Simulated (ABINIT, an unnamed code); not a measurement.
# Quasiparticle gap of Al3BC (P6_3/mmc) in ABINIT, part 2 of 3

Wanted: ground state, empty states, screening and self-energy for Al3BC (P6_3/mmc).

ABINIT 10.8.3; PBEsol and many-body steps on it, plane waves. Known limits of the many-body steps: not at the basis limit; coarse k mesh.

So far. Step 2 (Ground state): The gap is indirect, with the least direct gap 1.24 eV higher.

### 3. Bands along the symmetry lines

Level of this step: DFT, PBEsol, plane waves, norm-conserving pseudopotentials (ABINIT).

The cheap functional maps the bands first; the places of the edges decide which points the dearer methods must see.

run.abi

```
acell 3*1.0 Angstrom
rprim 
  3.481176662135 0.000000000017 0.000000000000
  -1.740588331082 3.014787424462 0.000000000000
  0.000000000000 0.000000000000 11.468372060000
ntypat 3
znucl 13 5 6
natom 10
typat 1 1 1 1 1 1 2 2 3 3
xred 
  0.666666666667 0.333333333333 0.924244960000
  0.333333333333 0.666666666667 0.075755040000
  0.333333333333 0.666666666667 0.424244960000
  0.666666666667 0.333333333333 0.575755040000
  0.000000000000 0.000000000000 0.750000000000
  0.000000000000 0.000000000000 0.250000000000
  0.000000000000 0.000000000000 0.000000000000
  0.000000000000 0.000000000000 0.500000000000
  0.333333333333 0.666666666667 0.250000000000
  0.666666666667 0.333333333333 0.750000000000
pp_dirpath "pseudos"
pseudos "Al.upf, B.upf, C.upf"
ecut 37
iscf -2
irdden 1
kptopt 0
nkpt 39
kpt 
  0.00000000 0.00000000 0.00000000
  0.12500000 0.00000000 0.00000000
  0.25000000 0.00000000 0.00000000
  0.37500000 0.00000000 0.00000000
  0.50000000 0.00000000 0.00000000
  0.45833333 0.08333333 0.00000000
  0.41666666 0.16666666 0.00000000
  0.37500000 0.25000000 0.00000000
  0.33333333 0.33333333 0.00000000
  0.25000000 0.25000000 0.00000000
  0.16666666 0.16666666 0.00000000
  0.08333333 0.08333333 0.00000000
  0.00000000 0.00000000 0.00000000
  0.00000000 0.00000000 0.12500000
  0.00000000 0.00000000 0.25000000
  0.00000000 0.00000000 0.37500000
  0.00000000 0.00000000 0.50000000
  0.12500000 0.00000000 0.50000000
  0.25000000 0.00000000 0.50000000
  0.37500000 0.00000000 0.50000000
  0.50000000 0.00000000 0.50000000
  0.45833333 0.08333333 0.50000000
  0.41666666 0.16666666 0.50000000
  0.37500000 0.25000000 0.50000000
  0.33333333 0.33333333 0.50000000
  0.25000000 0.25000000 0.50000000
  0.16666666 0.16666666 0.50000000
  0.08333333 0.08333333 0.50000000
  0.00000000 0.00000000 0.50000000
  0.50000000 0.00000000 0.50000000
  0.50000000 0.00000000 0.37500000
  0.50000000 0.00000000 0.25000000
  0.50000000 0.00000000 0.12500000
  0.50000000 -0.00000000 0.00000000
  0.33333333 0.33333333 0.50000000
  0.33333333 0.33333333 0.37500000
  0.33333333 0.33333333 0.25000000
  0.33333333 0.33333333 0.12500000
  0.33333333 0.33333333 0.00000000
istwfk *1
nband 23
nbdbuf 2
tolwfr 1e-08
nstep 40
prtwf 0
prtvol 0
indata_prefix "in"
outdata_prefix "out"
tmpdata_prefix "tmp"
```

Started as:

```
OMP_NUM_THREADS=1 mpirun -n 4 abinit run.abi > log
```

Numbers of over 12 decimals in the logs are rounded to 6 here.

The program printed:

```text
.Version 10.8.3 of ABINIT. v10.8.2 released Aug 2026.

 Symmetries : space group P6_3/m m c (#194); Bravais hP (primitive hexag.)
[... echo of the input left out ...]
== DATASET  1 ==================================================================
-   mpi_nproc: 4, omp_nthreads: 1 (-1 if OMP is not activated)

--- !DatasetInfo
iteration_state: {dtset: 1, }
dimensions: {natom: 10, nkpt: 39, mband: 23, nsppol: 1, nspinor: 1, nspden: 1, mpw: 8811, }
cutoff_energies: {ecut:  37.0, pawecutdg:  -1.0, }
electrons: {nelect:   3.20000000E+01, charge:   0.00000000E+00, occopt:   1.00000000E+00, tsmear:   1.00000000E-02, }

 Real(R)+Recip(G) space primitive vectors, cartesian coordinates (Bohr,Bohr^-1):
 R(1)=  6.5784705  0.0000000  0.0000000  G(1)=  0.1520110  0.0877636  0.0000000
 R(2)= -3.2892352  5.6971226  0.0000000  G(2)=  0.0000000  0.1755272  0.0000000
 R(3)=  0.0000000  0.0000000 21.6720823  G(3)=  0.0000000  0.0000000  0.0461423
 Unit cell volume ucvol=  8.1223394E+02 bohr^3
 Angles (23,13,12)=  9.00000000E+01  9.00000000E+01  1.20000000E+02 degrees

 getcut: wavevector=  0.0000  0.0000  0.0000  ngfft=  40  40 120
         ecut(hartree)=     37.000   => boxcut(ratio)=   2.02216

--- Pseudopotential description ------------------------------------------------
- Al Generated using ONCVPSP code by D. R. Hamann
- 13.00000   3.00000  180301                  znucl, zion, pspdat
12 -116133 2 -1 1876                          pspcod,pspxc,lmax,lloc,mmax
     nproj     2     2     2
  pspatm : epsatm=    0.68509285
         --- l  ekb(1:nproj) -->
             0    5.834965    0.726662
             1    6.225605    0.924840
             2   -2.432733   -0.548689
 pspatm: atomic psp has been read  and splines computed

- B Generated using ONCVPSP code by D. R. Hamann
-  5.00000   3.00000  180301                  znucl, zion, pspdat
12 -116133 1 -1 1534                          pspcod,pspxc,lmax,lloc,mmax
     nproj     2     2     0
  pspatm : epsatm=    3.20154509
         --- l  ekb(1:nproj) -->
[...]
pspatm: atomic psp has been read  and splines computed

- C Generated using ONCVPSP code by D. R. Hamann
-  6.00000   4.00000  180301                  znucl, zion, pspdat
12 -116133 1 -1 1248                          pspcod,pspxc,lmax,lloc,mmax
     nproj     2     2     0
  pspatm : epsatm=    4.34909242
         --- l  ekb(1:nproj) -->
[...]
pspatm: atomic psp has been read  and splines computed

--------------------------------------------------------------------------------

================================================================================
 prteigrs : about to open file out_EIG
 Non-SCF case, kpt    1 (  0.00000  0.00000  0.00000), residuals and eigenvalues=
  2.75E-09  6.88E-09  3.36E-09  4.89E-09  5.59E-09  5.11E-09  8.86E-09  4.03E-09
  6.76E-09  6.03E-09  6.38E-09  3.15E-09  3.85E-09  7.78E-09  4.43E-09  9.31E-09
[...]
--- !ResultsGS
iteration_state: {dtset: 1, }
comment   : Summary of ground state results
lattice_vectors:
- [  6.5784705,   0.0000000,   0.0000000, ]
- [ -3.2892352,   5.6971226,   0.0000000, ]
- [  0.0000000,   0.0000000,  21.6720823, ]
lattice_lengths: [   6.57847,    6.57847,   21.67208, ]
lattice_angles: [ 90.000,  90.000, 120.000, ] # degrees, (23, 13, 12)
lattice_volume:   8.1223394E+02
convergence: {deltae:  0.000E+00, res2:  0.000E+00, residm:  9.973E-09, diffor:  0.000E+00, }
etotal    :  -3.18361975E+01
entropy   :   0.00000000E+00
fermie    :   2.93545183E-01
cartesian_stress_tensor: null
pressure_GPa: null
xred      :
- [  6.6667E-01,   3.3333E-01,   9.2424E-01, Al]
- [  3.3333E-01,   6.6667E-01,   7.5755E-02, Al]
- [  3.3333E-01,   6.6667E-01,   4.2424E-01, Al]
- [  6.6667E-01,   3.3333E-01,   5.7576E-01, Al]
- [  0.0000E+00,   0.0000E+00,   7.5000E-01, Al]
- [  0.0000E+00,   0.0000E+00,   2.5000E-01, Al]
- [  0.0000E+00,   0.0000E+00,   0.0000E+00,  B]
- [  0.0000E+00,   0.0000E+00,   5.0000E-01,  B]
- [  3.3333E-01,   6.6667E-01,   2.5000E-01,  C]
- [  6.6667E-01,   3.3333E-01,   7.5000E-01,  C]
cartesian_forces: null
force_length_stats: {min: null, max: null, mean: null, }

 Integrated electronic density in atomic spheres:
 ------------------------------------------------
 Atom  Sphere_radius  Integrated_density
[...]
================================================================================

 ----iterations are completed or convergence reached----

 Mean square residual over all n,k,spin=   59.307E-10; max=  99.732E-10
 reduced coordinates (array xred) for   10 atoms
[...]
0.333333333333      0.666666666667      0.250000000000
       0.666666666667      0.333333333333      0.750000000000

 cartesian coordinates (angstrom) at end:
    1      1.740588     1.004929    10.599585
    2     -9.67e-12     2.009858     0.868787
    3     -9.67e-12     2.009858     4.865399
[...]
9     -9.67e-12     2.009858     2.867093
   10      1.740588     1.004929     8.601279
 length scales=  1.889726125908  1.889726125908  1.889726125908 bohr
              =  1.000000000000  1.000000000000  1.000000000000 angstroms
 prteigrs : about to open file out_EIG
 Eigenvalues (hartree) for nkpt=  39  k points:
 kpt#   1, nband= 23, wtk=  1.00000, kpt=  0.0000  0.0000  0.0000 (reduced coord)
[...]
kpt#   2, nband= 23, wtk=  1.00000, kpt=  0.1250  0.0000  0.0000 (reduced coord)
[...]
kpt#   3, nband= 23, wtk=  1.00000, kpt=  0.2500  0.0000  0.0000 (reduced coord)
[...]
kpt#  38, nband= 23, wtk=  1.00000, kpt=  0.3333  0.3333  0.1250 (reduced coord)
[...]
0.35295    0.35295    0.37651    0.40557    0.40557    0.48525    0.52171
 kpt#  39, nband= 23, wtk=  1.00000, kpt=  0.3333  0.3333  0.0000 (reduced coord)
  -0.12721   -0.12721   -0.00635    0.01561    0.04617    0.05155    0.05155    0.05891
   0.05891    0.10899    0.12225    0.12225    0.14720    0.14720    0.17543    0.27285
   0.35807    0.35807    0.37094    0.39883    0.39883    0.49253    0.52870

== END DATASET(S) ==============================================================
================================================================================

 -outvars: echo values of variables after computation  --------
            nband          23
             nkpt          39
          spgroup         194
 [... the other variables as echoed above ...]

 Calculation completed.
```

Hardware: 4 MPI ranks of Arm Neoverse V1, shared host.

Numbers from this step:

```yaml
gap: 0.3706 eV
k_of_the_valence_top: 0, 0, 0
k_of_the_conduction_bottom: 0.5, 0, 0
least_direct_gap: 1.610 eV
```

The gap is 0.371 eV, as in the run before at this level.

Electronic bands along the path, in eV, zero at the top of the highest filled band:

```csv
point,band 13,band 14,band 15,band 16,band 17,band 18,band 19,band 20
Γ,-0.13,-0.13,0.00,0.00,1.61,3.47,3.89,3.89
M,-2.39,-2.17,-1.49,-1.32,0.37,0.72,1.50,2.15
K,-3.98,-3.98,-3.21,-0.56,1.76,1.76,2.11,2.86
Γ,-0.13,-0.13,0.00,0.00,1.61,3.47,3.89,3.89
A,-0.07,-0.07,-0.07,-0.07,2.55,2.55,4.05,4.05
L,-2.41,-2.41,-1.81,-1.81,0.86,0.86,2.17,2.17
H,-3.53,-3.53,-1.94,-1.94,1.10,1.10,3.70,3.70
A,-0.07,-0.07,-0.07,-0.07,2.55,2.55,4.05,4.05
jump to L,-2.41,-2.41,-1.81,-1.81,0.86,0.86,2.17,2.17
M,-2.39,-2.17,-1.49,-1.32,0.37,0.72,1.50,2.15
jump to H,-3.53,-3.53,-1.94,-1.94,1.10,1.10,3.70,3.70
K,-3.98,-3.98,-3.21,-0.56,1.76,1.76,2.11,2.86
```

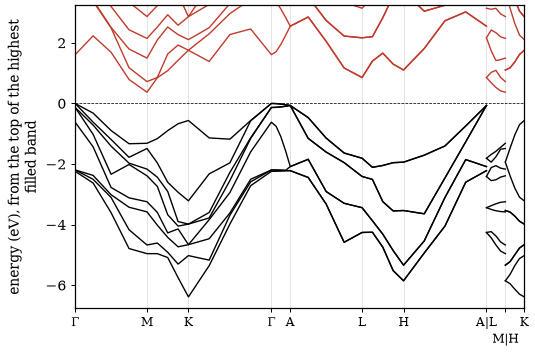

Electronic bands along the path; lines of filled and empty bands in two colours.

### 4. Empty states on the mesh, 3×3×1 mesh, 231 bands

The sums over transitions need many empty states on a uniform mesh; this step solves for them.

run.abi

```
acell 3*1.0 Angstrom
rprim 
  3.481176662135 0.000000000017 0.000000000000
  -1.740588331082 3.014787424462 0.000000000000
  0.000000000000 0.000000000000 11.468372060000
ntypat 3
znucl 13 5 6
natom 10
typat 1 1 1 1 1 1 2 2 3 3
xred 
  0.666666666667 0.333333333333 0.924244960000
  0.333333333333 0.666666666667 0.075755040000
  0.333333333333 0.666666666667 0.424244960000
  0.666666666667 0.333333333333 0.575755040000
  0.000000000000 0.000000000000 0.750000000000
  0.000000000000 0.000000000000 0.250000000000
  0.000000000000 0.000000000000 0.000000000000
  0.000000000000 0.000000000000 0.500000000000
  0.333333333333 0.666666666667 0.250000000000
  0.666666666667 0.333333333333 0.750000000000
pp_dirpath "pseudos"
pseudos "Al.upf, B.upf, C.upf"
ecut 37
ngkpt 3 3 1
nshiftk 1
shiftk 0 0 0
kptopt 1
chksymbreak 0
iscf -2
irdden 1
istwfk *1
nband 231
nbdbuf 20
tolwfr 1e-09
nstep 60
prtvol 0
indata_prefix "in"
outdata_prefix "out"
tmpdata_prefix "tmp"
```

The program printed:

```text
.Version 10.8.3 of ABINIT. v10.8.2 released Aug 2026.

 Symmetries : space group P6_3/m m c (#194); Bravais hP (primitive hexag.)
[... echo of the input left out ...]
== DATASET  1 ==================================================================
-   mpi_nproc: 4, omp_nthreads: 1 (-1 if OMP is not activated)
-    --> not optimal distribution: autoparal keyword recommended in input file <--

--- !DatasetInfo
iteration_state: {dtset: 1, }
dimensions: {natom: 10, nkpt: 3, mband: 231, nsppol: 1, nspinor: 1, nspden: 1, mpw: 8811, }
cutoff_energies: {ecut:  37.0, pawecutdg:  -1.0, }
electrons: {nelect:   3.20000000E+01, charge:   0.00000000E+00, occopt:   1.00000000E+00, tsmear:   1.00000000E-02, }

 Real(R)+Recip(G) space primitive vectors, cartesian coordinates (Bohr,Bohr^-1):
 R(1)=  6.5784705  0.0000000  0.0000000  G(1)=  0.1520110  0.0877636  0.0000000
 R(2)= -3.2892352  5.6971226  0.0000000  G(2)=  0.0000000  0.1755272  0.0000000
 R(3)=  0.0000000  0.0000000 21.6720823  G(3)=  0.0000000  0.0000000  0.0461423
 Unit cell volume ucvol=  8.1223394E+02 bohr^3
 Angles (23,13,12)=  9.00000000E+01  9.00000000E+01  1.20000000E+02 degrees

 getcut: wavevector=  0.0000  0.0000  0.0000  ngfft=  40  40 120
         ecut(hartree)=     37.000   => boxcut(ratio)=   2.02216

--- Pseudopotential description ------------------------------------------------
- Al Generated using ONCVPSP code by D. R. Hamann
- 13.00000   3.00000  180301                  znucl, zion, pspdat
12 -116133 2 -1 1876                          pspcod,pspxc,lmax,lloc,mmax
     nproj     2     2     2
  pspatm : epsatm=    0.68509285
         --- l  ekb(1:nproj) -->
             0    5.834965    0.726662
             1    6.225605    0.924840
             2   -2.432733   -0.548689
 pspatm: atomic psp has been read  and splines computed

- B Generated using ONCVPSP code by D. R. Hamann
-  5.00000   3.00000  180301                  znucl, zion, pspdat
12 -116133 1 -1 1534                          pspcod,pspxc,lmax,lloc,mmax
     nproj     2     2     0
  pspatm : epsatm=    3.20154509
         --- l  ekb(1:nproj) -->
[...]
pspatm: atomic psp has been read  and splines computed

- C Generated using ONCVPSP code by D. R. Hamann
-  6.00000   4.00000  180301                  znucl, zion, pspdat
12 -116133 1 -1 1248                          pspcod,pspxc,lmax,lloc,mmax
     nproj     2     2     0
  pspatm : epsatm=    4.34909242
         --- l  ekb(1:nproj) -->
[...]
pspatm: atomic psp has been read  and splines computed

--------------------------------------------------------------------------------

================================================================================
 prteigrs : about to open file out_EIG
 Non-SCF case, kpt    1 (  0.00000  0.00000  0.00000), residuals and eigenvalues=
  2.52E-10  2.79E-10  2.88E-10  2.29E-10  1.63E-10  3.47E-10  1.18E-10  1.26E-10
[...]
1.4653E-01  2.1120E-01  2.1120E-01  2.1288E-01  2.1288E-01  2.7080E-01
  2.8866E-01  2.8866E-01  2.9355E-01  2.9355E-01  3.5271E-01  4.2115E-01
[...]
2.7748E+00  2.7941E+00  2.8241E+00  2.8241E+00  2.8281E+00  2.8381E+00
  2.8527E+00  2.8527E+00  2.8534E+00  2.8534E+00  2.9224E+00  2.9225E+00
[...]
prteigrs : prtvol=0 or 1, do not print more k-points.

--- !ResultsGS
iteration_state: {dtset: 1, }
comment   : Summary of ground state results
lattice_vectors:
- [  6.5784705,   0.0000000,   0.0000000, ]
- [ -3.2892352,   5.6971226,   0.0000000, ]
- [  0.0000000,   0.0000000,  21.6720823, ]
lattice_lengths: [   6.57847,    6.57847,   21.67208, ]
lattice_angles: [ 90.000,  90.000, 120.000, ] # degrees, (23, 13, 12)
lattice_volume:   8.1223394E+02
convergence: {deltae:  0.000E+00, res2:  0.000E+00, residm:  9.974E-10, diffor:  0.000E+00, }
etotal    :  -3.18361975E+01
entropy   :   0.00000000E+00
fermie    :   2.93545183E-01
cartesian_stress_tensor: null
pressure_GPa: null
xred      :
- [  6.6667E-01,   3.3333E-01,   9.2424E-01, Al]
- [  3.3333E-01,   6.6667E-01,   7.5755E-02, Al]
- [  3.3333E-01,   6.6667E-01,   4.2424E-01, Al]
- [  6.6667E-01,   3.3333E-01,   5.7576E-01, Al]
- [  0.0000E+00,   0.0000E+00,   7.5000E-01, Al]
- [  0.0000E+00,   0.0000E+00,   2.5000E-01, Al]
- [  0.0000E+00,   0.0000E+00,   0.0000E+00,  B]
- [  0.0000E+00,   0.0000E+00,   5.0000E-01,  B]
- [  3.3333E-01,   6.6667E-01,   2.5000E-01,  C]
- [  6.6667E-01,   3.3333E-01,   7.5000E-01,  C]
cartesian_forces: null
force_length_stats: {min: null, max: null, mean: null, }

 Integrated electronic density in atomic spheres:
 ------------------------------------------------
 Atom  Sphere_radius  Integrated_density
[...]
================================================================================

 ----iterations are completed or convergence reached----

 Mean square residual over all n,k,spin=   43.474E-11; max=  99.739E-11
 reduced coordinates (array xred) for   10 atoms
[...]
0.333333333333      0.666666666667      0.250000000000
       0.666666666667      0.333333333333      0.750000000000

 cartesian coordinates (angstrom) at end:
    1      1.740588     1.004929    10.599585
    2     -9.67e-12     2.009858     0.868787
    3     -9.67e-12     2.009858     4.865399
[...]
9     -9.67e-12     2.009858     2.867093
   10      1.740588     1.004929     8.601279
 length scales=  1.889726125908  1.889726125908  1.889726125908 bohr
              =  1.000000000000  1.000000000000  1.000000000000 angstroms
 prteigrs : about to open file out_EIG
 Eigenvalues (hartree) for nkpt=   3  k points:
 kpt#   1, nband=231, wtk=  0.11111, kpt=  0.0000  0.0000  0.0000 (reduced coord)
[...]
2.62957    2.63469    2.65978    2.65978    2.66666    2.67212    2.68530    2.68530
   2.77483    2.79407    2.82412    2.82413    2.82808    2.83812    2.85269    2.85271
   2.85340    2.85342    2.92239    2.92251    2.92286    2.93537    2.94214
 prteigrs : prtvol=0 or 1, do not print more k-points.

== END DATASET(S) ==============================================================
================================================================================

 -outvars: echo values of variables after computation  --------
            nband         231
             nkpt           3
          spgroup         194
 [... the other variables as echoed above ...]

 Calculation completed.
```

This step gave:

| Property | Result |
| --- | --- |
| gap | 1.055 eV |
| k of the valence top | 0, 0, 0 |
| k of the conduction bottom | 0.3333, 0, 0 |
| least direct gap | 1.610 eV |
| k points computed | 3 |
| lowest point of the top converged band, above the valence top | 64.3884 eV |

On this mesh the gap is 1.055 eV. The earlier step found 0.371 eV, so this mesh misses an edge.

### 5. Screening, 3×3×1 mesh, 211 bands, screening to 176.9 eV

The RPA dielectric matrix is built and inverted for each q.

This step: RPA screening on PBEsol, plane waves, norm-conserving pseudopotentials.

Edit run.abi of step 4 so:

```diff
@@ -28,10 +28,11 @@
 chksymbreak 0
-iscf -2
-irdden 1
 istwfk *1
-nband 231
-nbdbuf 20
-tolwfr 1e-09
-nstep 60
-prtvol 0
+occopt 1
+irdwfk 1
+optdriver 3
+nband 211
+ecuteps 6.5
+inclvkb 2
+awtr 1
+symchi 1
 indata_prefix "in"
```

The program printed:

```text
.Version 10.8.3 of ABINIT. v10.8.2 released Aug 2026.

 Symmetries : space group P6_3/m m c (#194); Bravais hP (primitive hexag.)
[... echo of the input left out ...]
== DATASET  1 ==================================================================
-   mpi_nproc: 4, omp_nthreads: 1 (-1 if OMP is not activated)

--- !DatasetInfo
iteration_state: {dtset: 1, }
dimensions: {natom: 10, nkpt: 3, mband: 211, nsppol: 1, nspinor: 1, nspden: 1, mpw: 8811, }
cutoff_energies: {ecut:  37.0, pawecutdg:  -1.0, }
electrons: {nelect:   3.20000000E+01, charge:   0.00000000E+00, occopt:   1.00000000E+00, tsmear:   1.00000000E-02, }

 SCREENING: Calculation of the susceptibility and dielectric matrices

 Based on a program developped by R.W. Godby, V. Olevano, G. Onida, and L. Reining.
 Incorporated in ABINIT by V. Olevano, G.-M. Rignanese, and M. Torrent.
.Using double precision arithmetic ; gwpc =  8

[... cell and pseudopotentials left out ...]
--------------------------------------------------------------------------------

 ==== K-mesh for the wavefunctions ====
 Number of points in the irreducible wedge :     3
[... list of points left out ...]
 Together with 24 symmetry operations and time-reversal symmetry
 yields     9 points in the full Brillouin Zone.

 ==== Q-mesh for the screening function ====
 Number of points in the irreducible wedge :     3
[... list of points left out ...]
 Together with 24 symmetry operations and time-reversal symmetry
 yields     9 points in the full Brillouin Zone.

 setmesh: FFT mesh size selected  =    24x   24x   90
          total number of points  =        51840

 vcoul_init : cutoff-mode = AUXILIARY_FUNCTION
 q-points for optical limit:   1
     1)      0.000010    0.000020    0.000030

- screening: taking advantage of time-reversal symmetry
- Maximum band index for partially occupied states nbvw = 16
- Remaining bands to be divided among processors   nbcw = 195
- Number of bands treated by each node ~48

 Number of electrons calculated from density =   32.0000; Expected =   32.0000
 average of density, n =  0.039398
 r_s =    1.8231
 omega_plasma =   19.1465 [eV]

 calculating chi0 at frequencies [eV] :
  1    0.000000E+00    0.000000E+00
  2    0.000000E+00    1.914653E+01

--------------------------------------------------------------------------------
  q-point number  1        q = ( 0.000000, 0.000000, 0.000000) [r.l.u.]
--------------------------------------------------------------------------------
[... chi0 elements left out ...]
 For q-point:  0.000010 0.000020 0.000030
  dielectric constant =  17.9123
  dielectric constant without local fields =  19.8104

  Average fulfillment of the sum rule on Im[epsilon] for q-point    1 :     88.27  [%]
[... wings left out ...]
  q-point number  2        q = ( 0.333333, 0.000000, 0.000000) [r.l.u.]
--------------------------------------------------------------------------------
[... chi0 elements left out ...]
  Average fulfillment of the sum rule on Im[epsilon] for q-point    2 :     87.10  [%]

 [... 1 further q-points ...]
```

This step gave:

| Item | Value |
| --- | --- |
| ε∞ with local fields, on this mesh, along the program's q direction | 17.91 |
| the same without local fields | 19.81 |
| plasma frequency | 19.15 eV |
| plane waves in the screening matrix | 637 |

Local fields lower ε∞ by 10 %. On a Γ-centred mesh this coarse the value itself is usually too large, while a short band sum pulls it down.

(Continued in part 3 of 3.)

[Paths, hosts, dates, memory and timing lines, banners, echoed tables and standing remarks are left out of the program output.]

[Logs are printed without paths, hosts, clocks, repeated set-up lines and the standing remarks that a program may print on its own settings, such as how far it seeks lower states.]

[Runs of the session that timed out or met a known fault of the program may be left out.]

[Hosts, paths, dates, database ids (printed as entryN), source tags and the programs' standing remarks are cut or masked in the printed files.]

[G0W0 gaps are taken among the corrected bands and points alone; a level outside them can change the order at an edge.]

[Where the unnamed code stands beside ABINIT at settings called matched, ABINIT's density can come from a denser mesh and the files from another edition; pairs whose starting gaps differed by over 0.03 eV were left out, so agreement reads better than it is.]
